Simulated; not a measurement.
# AlH4O2Si radical: one molecule under many settings, part 2 of 2

Gaussian basis; the settings change from run to run. Earlier steps stand in the parts before.

## 7. HSE06/aug-pcseg-2

This run has coordinates scaled by 1.12, density fitting with def2-universal-jkfit, D3(BJ) with three-body dispersion, relativity set to none, the search for lower states set to full.

Contents of in.yaml:

```yaml
crystal:
  periodic: [false, false, false]
  atoms:
    - {symbol: O, position_ang: [0.998920, 1.884027, -2.301561]}
    - {symbol: Al, position_ang: [1.147134, 1.549366, -0.433904]}
    - {symbol: O, position_ang: [0.176894, 0.108937, 0.290489]}
    - {symbol: Si, position_ang: [-0.722996, -1.250960, 1.098512]}
    - {symbol: H, position_ang: [1.522622, 2.687203, -2.779839]}
    - {symbol: H, position_ang: [-0.868676, -0.957499, 2.732405]}
    - {symbol: H, position_ang: [-2.247582, -1.399850, 0.445736]}
    - {symbol: H, position_ang: [0.096947, -2.685063, 0.885779]}
basis:
  gaussian: {orbitals: aug-pcseg-2, fitting: {mean_field: def2-universal-jkfit}}
magnetization: {spin_polarized: true, initial_magnetization: 1}
hamiltonian: {xc: {name: HSE06}, dispersion: d3bjatm, pseudopotentials: {relativity: none}}
scf: {lower_state_search: full}
output: {forces: true}
```

On the command line:

```
> dft run in.yaml --threads 4 --pin off --events-out ev --progress --plain --max-ram 10444MiB
```

Log, cut to the lines that bear on the results:

```text
Functional definition: HSE06
  name "HSE06"
  cite "Heyd, Scuseria & Ernzerhof, J. Chem. Phys. 118, 8207 (2003) doi:10.1063/1.1564060"
  cite "Krukau, Vydrov, Izmaylov & Scuseria, J. Chem. Phys. 125, 224106 (2006) doi:10.1063/1.2404663"
  cite "Heyd & Scuseria, J. Chem. Phys. 120, 7274 (2004) doi:10.1063/1.1668634"
  cite "Ernzerhof & Perdew, J. Chem. Phys. 109, 3313 (1998) doi:10.1063/1.476928"
  cite "Perdew, Burke & Ernzerhof, Phys. Rev. Lett. 77, 3865 (1996) doi:10.1103/PhysRevLett.77.3865"
  parent pbe
[...]
  # The whole range is PBE's own exchange, as in plane waves. The composition of these papers is wPBEh.
[...]
482 factors; integrals over basis functions are off by at most 1.4e0 eV
482 factors; integrals over basis functions are off by at most 3.8e-5 eV
[...]
mean field -18625.59124708 eV, -684.4778534509 hartree, gradient 4.8e-5 eV, S^2 0.753407; 2 other end points of the search recorded, 0 dependent functions left out
[...]
reference -18625.59132332 eV, -684.4778562526 hartree; 24, 23 occupied and 260, 261 virtual orbitals, 482 factors
Total energy: -18625.69645608 eV, -684.4817198104 hartree
Atom 0 at     0.998920     1.884027    -2.301561 Å, force     2.031666     2.343739     0.896909 eV/Å
Atom 1 at     1.147134     1.549366    -0.433904 Å, force    -1.943599    -2.012961    -1.646697 eV/Å
Atom 2 at     0.176894     0.108937     0.290489 Å, force    -0.304692    -0.491451     0.465388 eV/Å
Atom 3 at    -0.722996    -1.250960     1.098512 Å, force     0.890965     1.337302    -0.778556 eV/Å
Atom 4 at     1.522622     2.687203    -2.779839 Å, force    -1.927691    -3.075861     2.184653 eV/Å
Atom 5 at    -0.868676    -0.957499     2.732405 Å, force     0.233600    -0.326132    -2.191944 eV/Å
Atom 6 at    -2.247582    -1.399850     0.445736 Å, force     2.061211     0.263635     0.825605 eV/Å
Atom 7 at     0.096947    -2.685063     0.885779 Å, force    -1.041460     1.961727     0.244641 eV/Å
Dipole moment:     0.298807     0.342519     0.143975 e Å
```

Run time: 8.5 s. Hardware: 4 threads of Intel Xeon 6975P-C, shared host; peak memory 1.1 GiB.

Largest force 4.237 eV/Å, dipole 2.29 D, ⟨S²⟩ 0.753.

## 8. wB97X-V/def2-mTZVP

Options: charge +1, multiplicity 1, unrestricted orbitals, coordinates scaled by 1.12, density fitting with def2-universal-jkfit.

Edit in.yaml of step 7 so:

```diff
@@ -12,6 +12,6 @@
 basis:
-  gaussian: {orbitals: aug-pcseg-2, fitting: {mean_field: def2-universal-jkfit}}
-magnetization: {spin_polarized: true, initial_magnetization: 1}
-hamiltonian: {xc: {name: HSE06}, dispersion: d3bjatm, pseudopotentials: {relativity: none}}
-scf: {lower_state_search: full}
+  gaussian: {orbitals: def2-mTZVP, fitting: {mean_field: def2-universal-jkfit}}
+total_charge: 1
+magnetization: {spin_polarized: true, initial_magnetization: 0}
+hamiltonian: {xc: {name: wB97X-V}}
 output: {forces: true}
```

Same command.

Log, cut to the lines that bear on the results:

```text
Functional definition: wB97X-V
  name "wB97X-V"
  cite "Mardirossian & Head-Gordon, Phys. Chem. Chem. Phys. 16, 9904 (2014) doi:10.1039/C3CP54374A"
  cite "Becke, J. Chem. Phys. 107, 8554 (1997) doi:10.1063/1.475007"
  cite "Vydrov & Van Voorhis, J. Chem. Phys. 133, 244103 (2010) doi:10.1063/1.3521275"
[...]
      + integral(e_c_pw_opposite_spin*poly(b97_u_opposite, cos0, cos1)) + vv10(b, c)
482 factors; integrals over basis functions are off by at most 8.8e-1 eV
482 factors; integrals over basis functions are off by at most 7.1e-5 eV
[...]
mean field -18623.51277337 eV, -684.4014709509 hartree, gradient 2.3e-5 eV, S^2 0.000000; 1 other end points of the search recorded, 0 dependent functions left out
[...]
reference -18623.51277090 eV, -684.4014708601 hartree; 23, 23 occupied and 81, 81 virtual orbitals, 482 factors
Total energy: -18623.51277090 eV, -684.4014708601 hartree
Atom 0 at     0.998920     1.884027    -2.301561 Å, force     2.394388     2.337155     2.567803 eV/Å
Atom 1 at     1.147134     1.549366    -0.433904 Å, force    -3.805142    -4.112630    -2.610626 eV/Å
Atom 2 at     0.176894     0.108937     0.290489 Å, force     1.681542     2.399582    -0.807937 eV/Å
Atom 3 at    -0.722996    -1.250960     1.098512 Å, force    -0.291124    -0.596651     0.656593 eV/Å
Atom 4 at     1.522622     2.687203    -2.779839 Å, force    -1.704746    -2.682591     1.796616 eV/Å
Atom 5 at    -0.868676    -0.957499     2.732405 Å, force     0.354627    -0.211729    -2.522954 eV/Å
Atom 6 at    -2.247582    -1.399850     0.445736 Å, force     2.393209     0.516801     0.764112 eV/Å
Atom 7 at     0.096947    -2.685063     0.885779 Å, force    -1.022755     2.350063     0.156393 eV/Å
Dipole moment:     1.045479     1.338106    -0.004746 e Å
```

Run time: 2.5 s. Hardware: 4 threads of Intel Xeon 6975P-C, shared host; peak memory 0.4 GiB.

Largest force 6.181 eV/Å, ⟨S²⟩ 0.000.

## 9. PBE-QIDH/def2-SVP

Contents of in.yaml:

```yaml
crystal:
  periodic: [false, false, false]
  atoms:
    - {symbol: O, position_ang: [0.891892, 1.682167, -2.054965]}
    - {symbol: Al, position_ang: [1.024227, 1.383362, -0.387415]}
    - {symbol: O, position_ang: [0.157941, 0.097265, 0.259365]}
    - {symbol: Si, position_ang: [-0.645532, -1.116928, 0.980814]}
    - {symbol: H, position_ang: [1.359484, 2.399288, -2.481999]}
    - {symbol: H, position_ang: [-0.775604, -0.854910, 2.439647]}
    - {symbol: H, position_ang: [-2.006769, -1.249866, 0.397978]}
    - {symbol: H, position_ang: [0.086560, -2.397378, 0.790874]}
basis:
  gaussian: {orbitals: def2-SVP}
magnetization: {spin_polarized: true, initial_magnetization: 1}
hamiltonian: {xc: {name: PBE-QIDH}}
output: {forces: true}
```

The command is unchanged.

Log, cut to the lines that bear on the results:

```text
Functional definition: PBE-QIDH
  name "PBE-QIDH"
  cite "Brémond, Sancho-García, Pérez-Jiménez & Adamo, J. Chem. Phys. 141, 031101 (2014) doi:10.1063/1.4890314"
  cite "Perdew, Burke & Ernzerhof, Phys. Rev. Lett. 77, 3865 (1996) doi:10.1103/PhysRevLett.77.3865"
[...]
784 factors; integrals over basis functions are off by at most 1.1e-3 eV
[...]
mean field -18605.78122286 eV, -683.7498484885 hartree, gradient 8.9e-6 eV, S^2 0.752050; 0 other end points of the search recorded, 0 dependent functions left out
12 core orbitals not correlated: weight in the atoms' cores, before any rotation towards them, 1.000 or more for the frozen orbitals, at most 0.000 for the correlated occupied ones
reference -18605.78123649 eV, -683.7498489895 hartree; 12, 11 occupied and 60, 61 virtual orbitals, 784 factors
second order -15.80131118 eV of doubles, -0.00000000 eV of singles
[...]
Total energy: -18611.04834022 eV, -683.9434114813 hartree
Atom 0 at     0.891892     1.682167    -2.054965 Å, force     0.077882     0.131371    -0.118505 eV/Å
Atom 1 at     1.024227     1.383362    -0.387415 Å, force     0.172874     0.244219    -0.076829 eV/Å
Atom 2 at     0.157941     0.097265     0.259365 Å, force     0.126143     0.180559    -0.099652 eV/Å
Atom 3 at    -0.645532    -1.116928     0.980814 Å, force    -0.293882    -0.434029     0.236880 eV/Å
Atom 4 at     1.359484     2.399288    -2.481999 Å, force    -0.059179    -0.081507     0.020877 eV/Å
Atom 5 at    -0.775604    -0.854910     2.439647 Å, force    -0.012332    -0.041647    -0.047126 eV/Å
Atom 6 at    -2.006769    -1.249866     0.397978 Å, force     0.041583    -0.027203     0.052731 eV/Å
Atom 7 at     0.086560    -2.397378     0.790874 Å, force    -0.053089     0.028238     0.031624 eV/Å
Dipole moment:     0.265478     0.333212     0.022734 e Å
```

Run time: 1.8 s. Hardware: 4 threads of Intel Xeon 6975P-C, shared host; peak memory 0.25 GiB.

Largest force 0.575 eV/Å, dipole 2.05 D, ⟨S²⟩ 0.752.

## 10. r2SCAN50/def2-mTZVPP

Set apart from the defaults: multiplicity 4, a point charge of 2.00 e beside it.

Edit in.yaml of step 9 so:

```diff
@@ -12,5 +12,5 @@
 basis:
-  gaussian: {orbitals: def2-SVP}
-magnetization: {spin_polarized: true, initial_magnetization: 1}
-hamiltonian: {xc: {name: PBE-QIDH}}
+  gaussian: {orbitals: def2-mTZVPP, point_charges: [{charge: 2.00, position_ang: [3.884, -0.948, -0.615]}]}
+magnetization: {spin_polarized: true, initial_magnetization: 3}
+hamiltonian: {xc: {name: r2SCAN50}}
 output: {forces: true}
```

Same command.

Log, cut to the lines that bear on the results:

```text
Functional definition: r2SCAN50
  name "r2SCAN50"
  cite "Bursch, Neugebauer, Ehlert & Grimme, J. Chem. Phys. 156, 134105 (2022) doi:10.1063/5.0086040"
  cite "Furness, Kaplan, Ning, Perdew & Sun, J. Phys. Chem. Lett. 11, 8208 (2020) doi:10.1021/acs.jpclett.0c02405"
  cite "Furness, Kaplan, Ning, Perdew & Sun, J. Phys. Chem. Lett. 11, 9248 (2020) doi:10.1021/acs.jpclett.0c03077"
  parent r2scan
[...]
1069 factors; integrals over basis functions are off by at most 1.5e-3 eV
[...]
mean field -18629.81623394 eV, -684.6331188542 hartree, gradient 1.4e-6 eV, S^2 3.779595; 4 other end points of the search recorded, 0 dependent functions left out
[...]
reference -18629.81624444 eV, -684.6331192402 hartree; 25, 22 occupied and 92, 95 virtual orbitals, 1069 factors
Total energy: -18629.81624444 eV, -684.6331192402 hartree
Atom 0 at     0.891892     1.682167    -2.054965 Å, force     0.639995    -0.843694     0.331963 eV/Å
Atom 1 at     1.024227     1.383362    -0.387415 Å, force     4.143921     2.049168    -1.086037 eV/Å
Atom 2 at     0.157941     0.097265     0.259365 Å, force    -1.884957    -2.676469     1.189550 eV/Å
Atom 3 at    -0.645532    -1.116928     0.980814 Å, force    -0.221471    -1.774945    -0.596817 eV/Å
Atom 4 at     1.359484     2.399288    -2.481999 Å, force    -0.378513    -0.261474     0.101248 eV/Å
Atom 5 at    -0.775604    -0.854910     2.439647 Å, force    -0.002403     0.607018     0.257296 eV/Å
Atom 6 at    -2.006769    -1.249866     0.397978 Å, force    -0.127565     0.441489     0.009175 eV/Å
Atom 7 at     0.086560    -2.397378     0.790874 Å, force     0.074042     0.482472     0.047612 eV/Å
Dipole moment:    -1.998457    -0.498329     1.053224 e Å
```

Run time: 8.5 s. Hardware: 4 threads of Intel Xeon 6975P-C, shared host; peak memory 0.42 GiB.

Largest force 4.749 eV/Å, dipole 11.11 D, ⟨S²⟩ 3.780.

## 11. All runs side by side

```csv
level,charge,multiplicity,geometry,functions,energy (eV),time
wB97M-V/def2-mTZVPP,0,2,"relaxed, point charge",117,-18636.085,3 s
BHLYP/def2-mTZVP,0,2,relaxed,104,-18636.697,1.1 s
BCCD(T)/6-31G,0,2,relaxed,52,-18591.207,1.7 s
PBE-QIDH/aug-cc-pVDZ,0,2,relaxed,136,-18619.708,14 s
PBE-QIDH/cc-pVDZ,0,2,relaxed,84,-18618.721,7.5 s
HSE06/aug-pcseg-2,0,2,scaled,284,-18625.696,8.5 s
wB97X-V/def2-mTZVP,1,1,scaled,104,-18623.513,2.5 s
PBE-QIDH/def2-SVP,0,2,relaxed,84,-18611.048,1.8 s
r2SCAN50/def2-mTZVPP,0,4,"relaxed, point charge",117,-18629.816,8.5 s
```

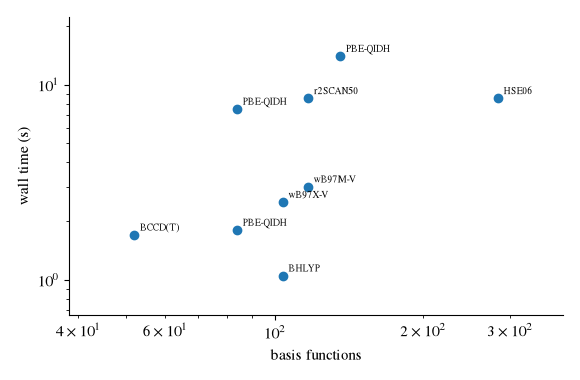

Wall time against the number of basis functions (shared host).

## 12. Results

This closing draws on all 2 parts.

| quantity | value |
| --- | --- |
| runs | 9 |
| quickest | BHLYP/def2-mTZVP, 1.1 s |
| slowest | PBE-QIDH/aug-cc-pVDZ, 14 s |
| spread of total energies, same state and geometry | 45.5 eV |
| dipole, same state and geometry | 1.85 to 2.05 D |

Run time spans a factor of 13, from BHLYP/def2-mTZVP to PBE-QIDH/aug-cc-pVDZ. The jobs differ in tasks and options as well as level. Total energies at one charge and spin differ by 45 eV between levels, so only differences within one level mean anything. At the PBE0-D4/def2-TZVP geometry and in the same state, runs without warnings or point charges leave forces up to 1.43 eV/Å (PBE-QIDH/aug-cc-pVDZ), against 4.2 eV/Å where the atoms were moved. At that geometry and state the dipole changes by 11 % between the lowest and highest value.
